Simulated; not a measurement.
C₂H₉AlO: nudged elastic band

C₂H₉AlO, computed with RKS wB97X-V/def2-SVP.

Figures and captions count atoms from 1; the log counts them from 0 in places.

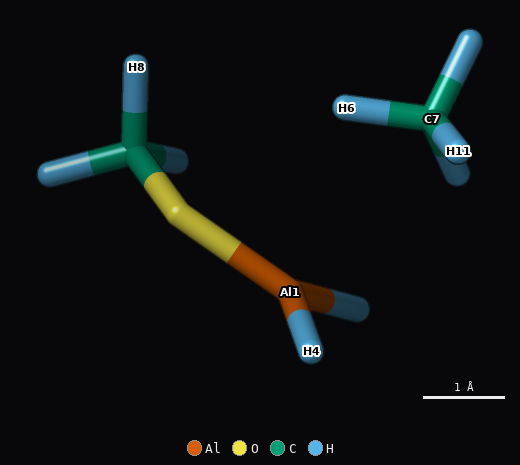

Fig. 1: The input geometry (stick view, seen at a tilt; atoms are numbered from 1 in the order of the input). Sticks mark near contacts. Bond lengths as drawn: Al–H 1.58 to 1.59 Å, Al–O 1.69 Å, C–H 1.09 to 1.10 Å and C–O 1.40 Å.

### Input file
```yaml
crystal:
  periodic: [false, false, false]
  atoms:
    - {symbol: Al, position_ang: [-0.998557, 0.141681, 0.997180]}
    - {symbol: O, position_ang: [0.187951, 1.305168, 0.679661]}
    - {symbol: C, position_ang: [0.373074, 2.208337, -0.369152]}
    - {symbol: H, position_ang: [-0.846487, -0.667614, 2.342010]}
    - {symbol: H, position_ang: [-2.251624, 0.056003, 0.027828]}
    - {symbol: H, position_ang: [0.971091, -1.152049, -0.115562]}
    - {symbol: C, position_ang: [0.444942, -2.085781, -0.331352]}
    - {symbol: H, position_ang: [1.282762, 1.962169, -0.928882]}
    - {symbol: H, position_ang: [0.488801, 3.223603, 0.024808]}
    - {symbol: H, position_ang: [-0.467209, 2.213599, -1.076249]}
    - {symbol: H, position_ang: [0.589694, -2.783744, 0.491075]}
    - {symbol: H, position_ang: [-0.625913, -1.920833, -0.487998]}
    - {symbol: H, position_ang: [0.851474, -2.500639, -1.253367]}
basis:
  gaussian: {orbitals: def2-SVP}
hamiltonian: {xc: {name: wB97X-V}}
neb:
  images: 7
  climbing: false
  max_iterations: 60
  initial_path: idpp
  spring: 2.5
  final_atoms:
    - {symbol: Al, position_ang: [-0.852417, -0.473987, 0.405592]}
    - {symbol: O, position_ang: [0.685544, 0.668027, -0.165123]}
    - {symbol: C, position_ang: [0.512246, 2.091645, -0.149065]}
    - {symbol: H, position_ang: [-0.978232, 0.069166, 1.907540]}
    - {symbol: H, position_ang: [-1.952967, 0.074436, -0.632324]}
    - {symbol: H, position_ang: [1.062527, 0.382963, -1.003749]}
    - {symbol: C, position_ang: [-0.077184, -2.249122, 0.054088]}
    - {symbol: H, position_ang: [1.475214, 2.579240, -0.302395]}
    - {symbol: H, position_ang: [0.127383, 2.336690, 0.838641]}
    - {symbol: H, position_ang: [-0.207804, 2.399450, -0.909045]}
    - {symbol: H, position_ang: [0.814680, -2.444671, 0.657743]}
    - {symbol: H, position_ang: [-0.800270, -3.035751, 0.296117]}
    - {symbol: H, position_ang: [0.191278, -2.398186, -0.998023]}
```

Machine: 4 threads of Arm Neoverse N1, 23 GiB of memory available, shared host.

Command:
```bash
dft run in.yaml --threads 4 --pin off --events-out ev --progress --plain --max-ram 9574MiB
```

### Log
```
Functional definition: wB97X-V
  name "wB97X-V"
  cite "Mardirossian & Head-Gordon, Phys. Chem. Chem. Phys. 16, 9904 (2014) doi:10.1039/C3CP54374A"
  cite "Becke, J. Chem. Phys. 107, 8554 (1997) doi:10.1063/1.475007"
  cite "Vydrov & Van Voorhis, J. Chem. Phys. 133, 244103 (2010) doi:10.1063/1.3521275"
  parameter omega = 0.3/bohr
  parameter cx = 0.167
  parameter cx1 = 0.603
  parameter cx2 = 1.194
  parameter css0 = 0.556
  parameter css1 = -0.257
  parameter cos0 = 1.219
  parameter cos1 = -1.850
  parameter b = 6.0
  parameter c = 0.01
  exchange = spin_sum(e_x_unif_sr(omega)*poly(b97_u_x, 1 - cx, cx1, cx2)) + cx*exact_x_sr(omega) + exact_x_lr(omega)
  correlation = spin_sum(e_c_pw_same_spin*poly(b97_u_same, css0, css1))
      + integral(e_c_pw_opposite_spin*poly(b97_u_opposite, cos0, cos1)) + vv10(b, c)
1130 factors; integrals over basis functions are off by at most 3.6e-4 eV
377 factors; integrals over basis functions are off by at most 6.3e-7 eV
mean field evaluation 1: about -10853.3155 eV, gradient 4.6e1 eV
mean field evaluation 2: about -10853.4517 eV, gradient 4.9e1 eV
mean field evaluation 4: about -10857.7289 eV, gradient 1.6e0 eV
mean field evaluation 8: about -10857.7568 eV, gradient 4.9e-2 eV
mean field evaluation 16: about -10857.7568 eV, gradient 4.1e-5 eV
mean field -10857.75681536 eV, -399.0152033128 hartree, gradient 4.1e-5 eV, S^2 0.000000; 0 other end points of the search recorded, 0 dependent functions left out
the calculation of the forces begins
reference -10857.75681322 eV, -399.0152032341 hartree; 21, 21 occupied and 84, 84 virtual orbitals, 1130 factors
1132 factors; integrals over basis functions are off by at most 1.0e-3 eV
377 factors; integrals over basis functions are off by at most 5.0e-7 eV
mean field evaluation 32: about -10857.2463 eV, gradient 4.0e-5 eV
mean field -10857.24625272 eV, -398.9964404818 hartree, gradient 4.0e-5 eV, S^2 0.000000; 0 other end points of the search recorded, 0 dependent functions left out
[... from here on the field's lines of each further geometry are left out, up to the last ...]
WARN: NEB end point (image 0): max|allowed force component| = 3.393e-1 eV/Å (the criterion of neb.relax_end_points is 1.000e-2). That is over neb.f_tol: it is no minimum, so the barrier can be far off. Relax it first
WARN: NEB end point (image 8): max|allowed force component| = 3.415e-1 eV/Å (the criterion of neb.relax_end_points is 1.000e-2). That is over neb.f_tol: it is no minimum, so the barrier can be far off. Relax it first
NEB iter   1: max|band force component| = 4.816e0 eV/Å  barrier→ = 4.2272 eV  barrier← = 3.7166 eV  Δτ_max = 0.2000 Å  (239 SCF iters)
NEB iter   2: max|band force component| = 3.107e0 eV/Å  barrier→ = 2.7274 eV  barrier← = 2.2169 eV  Δτ_max = 0.2000 Å  (208 SCF iters)
NEB iter   3: max|band force component| = 1.854e1 eV/Å  barrier→ = 2.9607 eV  barrier← = 2.4501 eV  Δτ_max = 0.1011 Å  (207 SCF iters)
NEB iter   4: max|band force component| = 4.014e0 eV/Å  barrier→ = 1.5734 eV  barrier← = 1.0628 eV  Δτ_max = 0.1803 Å  (197 SCF iters)
NEB iter   5: max|band force component| = 1.750e0 eV/Å  barrier→ = 1.4151 eV  barrier← = 0.9045 eV  Δτ_max = 0.1976 Å  (192 SCF iters)
NEB iter   6: max|band force component| = 7.580e-1 eV/Å  barrier→ = 1.4143 eV  barrier← = 0.9037 eV  Δτ_max = 0.1894 Å  (192 SCF iters)
NEB iter   7: max|band force component| = 7.399e-1 eV/Å  barrier→ = 1.3311 eV  barrier← = 0.8205 eV  Δτ_max = 0.2000 Å  (191 SCF iters)
NEB iter   8: max|band force component| = 5.859e-1 eV/Å  barrier→ = 1.2326 eV  barrier← = 0.7220 eV  Δτ_max = 0.1990 Å  (183 SCF iters)
NEB iter   9: max|band force component| = 9.343e-1 eV/Å  barrier→ = 1.0940 eV  barrier← = 0.5835 eV  Δτ_max = 0.0997 Å  (189 SCF iters)
NEB iter  10: max|band force component| = 2.407e-1 eV/Å  barrier→ = 0.9799 eV  barrier← = 0.4694 eV  Δτ_max = 0.1902 Å  (181 SCF iters)
NEB iter  11: max|band force component| = 3.665e-1 eV/Å  barrier→ = 0.8653 eV  barrier← = 0.3548 eV  Δτ_max = 0.0974 Å  (189 SCF iters)
NEB iter  12: max|band force component| = 2.333e-1 eV/Å  barrier→ = 0.8762 eV  barrier← = 0.3656 eV  Δτ_max = 0.0967 Å  (184 SCF iters)
NEB iter  13: max|band force component| = 8.402e-2 eV/Å  barrier→ = 0.8881 eV  barrier← = 0.3775 eV  Δτ_max = 0.0399 Å  (176 SCF iters)
NEB iter  14: max|band force component| = 7.861e-2 eV/Å  barrier→ = 0.8831 eV  barrier← = 0.3726 eV  Δτ_max = 0.1923 Å  (170 SCF iters)
NEB iter  15: max|band force component| = 1.942e-1 eV/Å  barrier→ = 0.9990 eV  barrier← = 0.4884 eV  Δτ_max = 0.0974 Å  (183 SCF iters)
NEB iter  16: max|band force component| = 1.094e-1 eV/Å  barrier→ = 1.1056 eV  barrier← = 0.5950 eV  Δτ_max = 0.0440 Å  (175 SCF iters)
NEB iter  17: max|band force component| = 6.868e-2 eV/Å  barrier→ = 1.1137 eV  barrier← = 0.6032 eV  Δτ_max = 0.0968 Å  (181 SCF iters)
the calculation of the forces begins
reference -10856.59620012 eV, -398.9725514890 hartree; 21, 21 occupied and 84, 84 virtual orbitals, 1130 factors
these checks for a lower state are left out or cut short: stability, starts, cluster_reference, orbital_swaps, neighbouring_geometries, increment
1130 factors; integrals over basis functions are off by at most 1.1e-3 eV
377 factors; integrals over basis functions are off by at most 6.2e-7 eV
mean field -10856.67349203 eV, -398.9753919145 hartree, gradient 2.3e-6 eV, S^2 0.000000; 0 other end points of the search recorded, 0 dependent functions left out
the calculation of the forces begins
reference -10856.67348993 eV, -398.9753918372 hartree; 21, 21 occupied and 84, 84 virtual orbitals, 1130 factors
NEB iter  18: max|band force component| = 4.481e-2 eV/Å  barrier→ = 1.0242 eV  barrier← = 0.5137 eV  highest movable image's point: of a kind that is not told: the force calls were inconclusive, a negative curvature could not be distinguished from the path's own, the only one lies far off the path, or fixed occupations may fill a level only in part  Δτ_max = 0.0000 Å  (776 SCF iters)
```

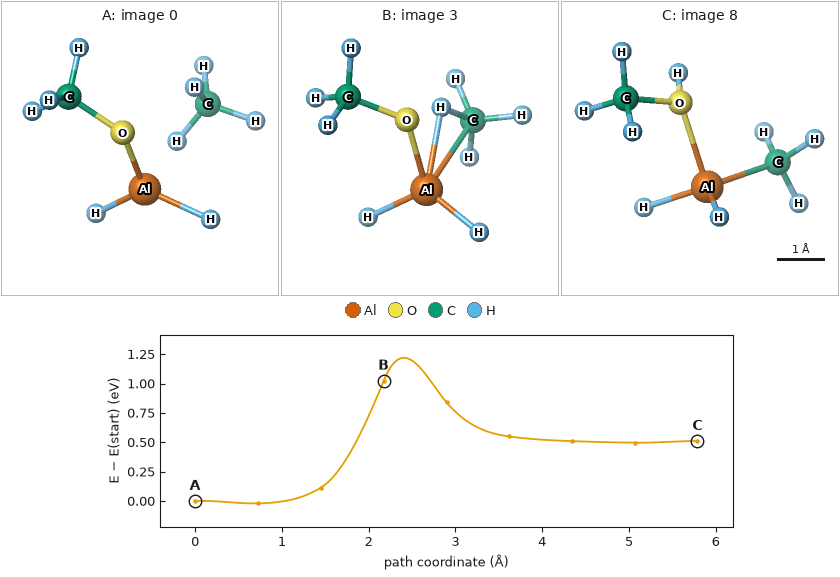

Fig. 2: Images of the last band (counted from 0; ball-and-stick, seen at a tilt) above the energy along the path; the line is a cubic interpolation that uses the forces. The highest image is number 3, 1.024 eV above the start and 0.514 eV above the end; the end lies 0.511 eV above the start. The path is 5.79 Å long. The band converged in 18 iterations. The end points carry forces over 0.1 eV/Å, so they aren't fully relaxed minima and the barriers are approximate.

```
Total energy: -10856.73259757 eV, -398.9775640029 hartree
Atom 0 at    -0.950855    -0.124459     0.857314 Å, force     0.120068     0.715669     0.086123 eV/Å
Atom 1 at     0.553290     0.767488     0.381996 Å, force    -0.161563     0.283705     0.232047 eV/Å
Atom 2 at     0.671493     1.909490    -0.419383 Å, force    -0.065838     0.095722     0.106270 eV/Å
Atom 3 at    -1.089945    -0.515451     2.387165 Å, force     0.050976    -0.175743    -0.081507 eV/Å
Atom 4 at    -2.193128     0.305800    -0.033607 Å, force    -0.071729    -0.126837    -0.043932 eV/Å
Atom 5 at     0.510500    -0.643078    -0.116116 Å, force    -0.761887    -1.413850     0.088924 eV/Å
Atom 6 at     0.102073    -1.810128    -0.188294 Å, force     0.498291     0.105498    -0.184785 eV/Å
Atom 7 at     1.724644     2.073331    -0.713871 Å, force    -0.035880    -0.026828     0.049768 eV/Å
Atom 8 at     0.332488     2.789126     0.151983 Å, force     0.019794     0.263619    -0.129229 eV/Å
Atom 9 at     0.062038     1.839866    -1.344277 Å, force     0.019564     0.042277     0.024881 eV/Å
Atom 10 at     0.660692    -2.429435     0.526400 Å, force     0.152107    -0.026688    -0.059510 eV/Å
Atom 11 at    -0.911645    -2.263479    -0.295719 Å, force     0.063425     0.704263     0.168412 eV/Å
Atom 12 at     0.528353    -1.899172    -1.193590 Å, force     0.172671    -0.440808    -0.257462 eV/Å
Dipole moment:     0.153152    -0.206761    -0.350625 e Å
```

### The last band as extended XYZ (Å, eV, eV/Å)
```
13
Properties=species:S:1:pos:R:3:forces:R:3 image=0 energy=-10857.75682
Al   -0.9986    0.1417    0.9972   -0.3353  -0.3393   0.1670
O     0.1880    1.3052    0.6797    0.2374   0.1702  -0.0402
C     0.3731    2.2083   -0.3692    0.0469  -0.1112   0.2157
H    -0.8465   -0.6676    2.3420   -0.0024  -0.0217   0.0086
H    -2.2516    0.0560    0.0278   -0.0202   0.0063  -0.0082
H     0.9711   -1.1520   -0.1156    0.1383   0.2960   0.0697
C     0.4449   -2.0858   -0.3314   -0.0152   0.0469  -0.0169
H     1.2828    1.9622   -0.9289    0.2753  -0.0437  -0.1933
H     0.4888    3.2236    0.0248    0.0450   0.3323   0.0807
H    -0.4672    2.2136   -1.0762   -0.2556   0.0147  -0.2314
H     0.5897   -2.7837    0.4911    0.0542  -0.2435   0.2761
H    -0.6259   -1.9208   -0.4880   -0.3023   0.0360  -0.0395
H     0.8515   -2.5006   -1.2534    0.1339  -0.1430  -0.2883
13
Properties=species:S:1:pos:R:3:forces:R:3 image=1 energy=-10857.77677
Al   -1.0622    0.1512    0.9789   -0.0002   0.0156   0.0019
O     0.1873    1.2732    0.6645   -0.0100  -0.0074   0.0025
C     0.5006    2.1778   -0.3532   -0.0012   0.0066  -0.0003
H    -0.9635   -0.6443    2.3381    0.0021   0.0015  -0.0014
H    -2.3022    0.0943   -0.0099   -0.0008  -0.0043  -0.0015
H     0.7458   -1.0478   -0.1824   -0.0019  -0.0073   0.0024
C     0.3656   -2.0726   -0.3335    0.0099   0.0040  -0.0073
H     1.5268    2.0011   -0.7257   -0.0031  -0.0033   0.0006
H     0.4592    3.2167    0.0220    0.0064   0.0084  -0.0009
H    -0.1888    2.1054   -1.2184   -0.0040   0.0085   0.0029
H     0.8251   -2.7366    0.4114   -0.0014  -0.0111  -0.0013
H    -0.7323   -2.1287   -0.2420    0.0030   0.0042   0.0023
H     0.6385   -2.3899   -1.3499    0.0013  -0.0155   0.0002
13
Properties=species:S:1:pos:R:3:forces:R:3 image=2 energy=-10857.64323
Al   -0.9824    0.0667    0.9422   -0.0391   0.1537   0.0593
O     0.3987    1.0351    0.5786   -0.1051   0.1772   0.1408
C     0.5903    2.0316   -0.3816   -0.0202   0.0761   0.0109
H    -1.0102   -0.6379    2.3545    0.0334  -0.0604  -0.0327
H    -2.2400    0.2083   -0.0148   -0.0248  -0.0349  -0.0050
H     0.5511   -0.8844   -0.1365    0.0142  -0.1666   0.0165
C     0.2458   -1.9354   -0.2900    0.0438  -0.1081  -0.0885
H     1.6519    2.0853   -0.6850    0.0039  -0.0269   0.0363
H     0.3095    3.0153    0.0329    0.0331   0.1583  -0.0951
H    -0.0123    1.8677   -1.2995    0.0039   0.0135   0.0240
H     0.7670   -2.5593    0.4470    0.0341  -0.0913  -0.0361
H    -0.8398   -2.1301   -0.2349    0.0110   0.1173   0.0398
H     0.5704   -2.1630   -1.3128    0.0119  -0.2079  -0.0702
13
Properties=species:S:1:pos:R:3:forces:R:3 image=3 energy=-10856.73260
Al   -0.9509   -0.1245    0.8573    0.1201   0.7157   0.0861
O     0.5533    0.7675    0.3820   -0.1616   0.2837   0.2320
C     0.6715    1.9095   -0.4194   -0.0658   0.0957   0.1063
H    -1.0899   -0.5155    2.3872    0.0510  -0.1757  -0.0815
H    -2.1931    0.3058   -0.0336   -0.0717  -0.1268  -0.0439
H     0.5105   -0.6431   -0.1161   -0.7619  -1.4139   0.0889
C     0.1021   -1.8101   -0.1883    0.4983   0.1055  -0.1848
H     1.7246    2.0733   -0.7139   -0.0359  -0.0268   0.0498
H     0.3325    2.7891    0.1520    0.0198   0.2636  -0.1292
H     0.0620    1.8399   -1.3443    0.0196   0.0423   0.0249
H     0.6607   -2.4294    0.5264    0.1521  -0.0267  -0.0595
H    -0.9116   -2.2635   -0.2957    0.0634   0.7043   0.1684
H     0.5284   -1.8992   -1.1936    0.1727  -0.4408  -0.2575
13
Properties=species:S:1:pos:R:3:forces:R:3 image=5 energy=-10857.20752
Al   -1.0090   -0.3072    0.7424   -0.0306  -0.0389  -0.0008
O     0.7065    0.6569    0.2625    0.0059   0.0007  -0.0025
C     0.7894    1.8844   -0.4719   -0.0180   0.0126  -0.0033
H    -1.1211   -0.1889    2.3332    0.0196   0.0332  -0.0093
H    -2.0493    0.5423   -0.1400    0.0357   0.0266  -0.0144
H     1.2098   -0.0394   -0.1847    0.0793   0.0191  -0.0097
C    -0.3341   -2.0138   -0.0270   -0.0211  -0.0235   0.0068
H     1.8437    2.1090   -0.6934   -0.0042   0.0210   0.0131
H     0.3765    2.6754    0.1673   -0.0234  -0.0054   0.0157
H     0.2030    1.8234   -1.4027    0.0024   0.0124  -0.0024
H     0.3874   -2.5307    0.6327   -0.0065  -0.0094  -0.0013
H    -1.1586   -2.7268   -0.2048   -0.0104  -0.0374   0.0120
H     0.1558   -1.8846   -1.0138   -0.0287  -0.0112  -0.0039
13
Properties=species:S:1:pos:R:3:forces:R:3 image=6 energy=-10857.24709
Al   -0.9555   -0.2733    0.6694   -0.0015  -0.0073   0.0025
O     0.7777    0.5925    0.0914   -0.0106  -0.0010  -0.0032
C     0.8432    1.9122   -0.4631    0.0049  -0.0011   0.0027
H    -1.0042    0.0532    2.2357    0.0056   0.0079  -0.0035
H    -1.9528    0.5680   -0.2726    0.0088  -0.0007  -0.0078
H     1.3001   -0.0334   -0.4300    0.0055   0.0036  -0.0098
C    -0.4580   -2.1001    0.0775   -0.0014   0.0007  -0.0052
H     1.8952    2.2184   -0.5674   -0.0020   0.0093   0.0056
H     0.3376    2.5816    0.2453   -0.0047  -0.0050   0.0064
H     0.3257    1.9548   -1.4347    0.0051   0.0088  -0.0001
H     0.3334   -2.5603    0.6973    0.0008  -0.0002   0.0009
H    -1.3254   -2.7834    0.1271   -0.0034  -0.0033   0.0117
H    -0.1168   -2.1304   -0.9759   -0.0072  -0.0118  -0.0003
13
Properties=species:S:1:pos:R:3:forces:R:3 image=7 energy=-10857.26028
Al   -0.9526   -0.2423    0.5639   -0.0012  -0.0018  -0.0016
O     0.7877    0.5323   -0.0958   -0.0028  -0.0011  -0.0014
C     0.9198    1.9182   -0.4333    0.0009   0.0020   0.0009
H    -0.9529    0.3001    2.0719    0.0020   0.0027  -0.0028
H    -1.9497    0.5049   -0.4564    0.0015  -0.0010  -0.0040
H     1.2329   -0.0347   -0.7410   -0.0018   0.0006  -0.0047
C    -0.5332   -2.1433    0.2015    0.0016  -0.0005   0.0006
H     1.9851    2.1880   -0.4940   -0.0001   0.0003   0.0010
H     0.4466    2.4857    0.3795    0.0018  -0.0021   0.0035
H     0.4053    2.1421   -1.3814   -0.0006   0.0032   0.0031
H     0.3157   -2.5221    0.7998    0.0000   0.0003   0.0010
H    -1.3975   -2.7868    0.4489   -0.0006   0.0002   0.0028
H    -0.3072   -2.3421   -0.8637   -0.0008  -0.0029   0.0016
13
Properties=species:S:1:pos:R:3:forces:R:3 image=8 energy=-10857.24625
Al   -0.9363   -0.1963    0.4479   -0.0769   0.0255   0.0886
O     0.8265    0.4530   -0.2348   -0.0393   0.1306   0.1084
C     1.0107    1.8665   -0.3926    0.0021  -0.2997   0.0346
H    -0.8992    0.5373    1.8717   -0.0197   0.0065   0.0350
H    -1.8842    0.4787   -0.6635   -0.0278   0.0150  -0.0314
H     1.1075   -0.0150   -1.0278    0.1080  -0.1697  -0.2101
C    -0.6297   -2.1369    0.3232   -0.0561   0.2878   0.0096
H     2.0617    2.0788   -0.5902    0.3415   0.0882  -0.0587
H     0.7147    2.3158    0.5531   -0.0846   0.1891   0.3096
H     0.3766    2.2494   -1.1939   -0.2053   0.1481  -0.2690
H     0.1960   -2.4731    0.9583    0.2630  -0.1172   0.2043
H    -1.5206   -2.6854    0.6482   -0.2717  -0.1871   0.1009
H    -0.4238   -2.4729   -0.6995    0.0668  -0.1170  -0.3218
```

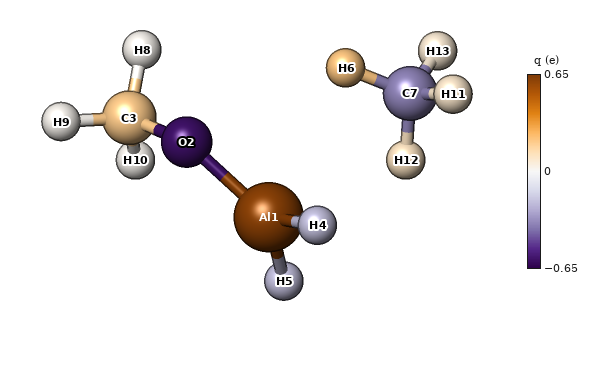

Fig. 3: Mulliken charges, as the colour of each atom (ball-and-stick view, seen at a tilt; atoms are numbered from 1 in the order of the input). By element: Al +0.61, O −0.59, C −0.35 to +0.19 and H −0.20 to +0.21 e.

### Results in brief

| quantity | value |
| --- | --- |
| outcome | converged |
| highest image above the start | 1.024 eV |
| highest image above the end | 0.514 eV |
| dipole moment (one image of the band) | 2.09 D |
| wall time | 16 min (CPU time 61 min) |
| peak memory | 0.6 GiB |
